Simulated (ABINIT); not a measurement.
# Bands of PbTe along high-symmetry lines

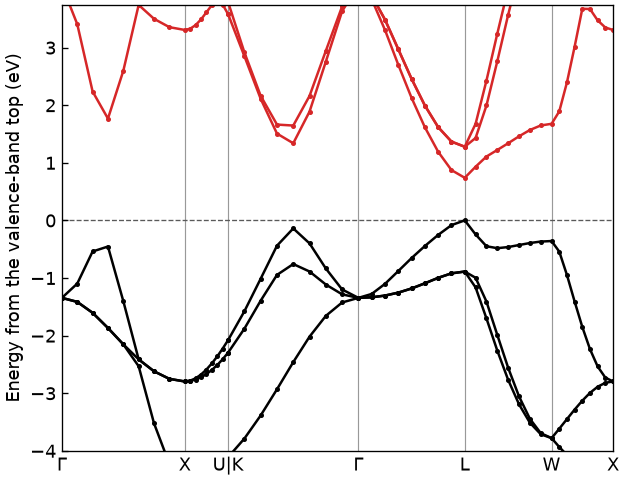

PbTe in the cubic space group Fm3̄m, a = 6.462 Å. The plot shows bands computed with PBE in ABINIT (a plane-wave cutoff of 1061 eV). Dots are the computed points. Zero is the top of the valence band.

Both band edges lie at L on this path. The smallest gap on the path, 0.74 eV, is a vertical one to within 0.01 eV. The run leaves out spin–orbit coupling, which for Pb and Te splits and shifts bands noticeably.

| point | highest filled (eV) | lowest empty (eV) | difference (eV) |
| --- | --- | --- | --- |
| Γ | −1.35 | 4.08 | 5.43 |
| X | −2.80 | 3.31 | 6.10 |
| U | −2.08 | 3.58 | 5.66 |
| K | −2.08 | 3.58 | 5.66 |
| L | 0.00 | 0.74 | 0.74 |
| W | −0.36 | 1.68 | 2.04 |

Some of these levels lie outside the frame of the plot.

Wall times in the study that this comes from, which may hold more runs than are used here (ABINIT, PBE, TePb, 2 atoms, cutoff 39 Ha), all on 4 MPI ranks of Arm Neoverse V1, shared host:

| run | k-mesh | wall time |
| --- | --- | --- |
| SCF | 6×6×6 | 31 s |
| bands | – | 47 s |

Each time is that of one step. Some steps read the files of earlier runs, which need not all be listed here.
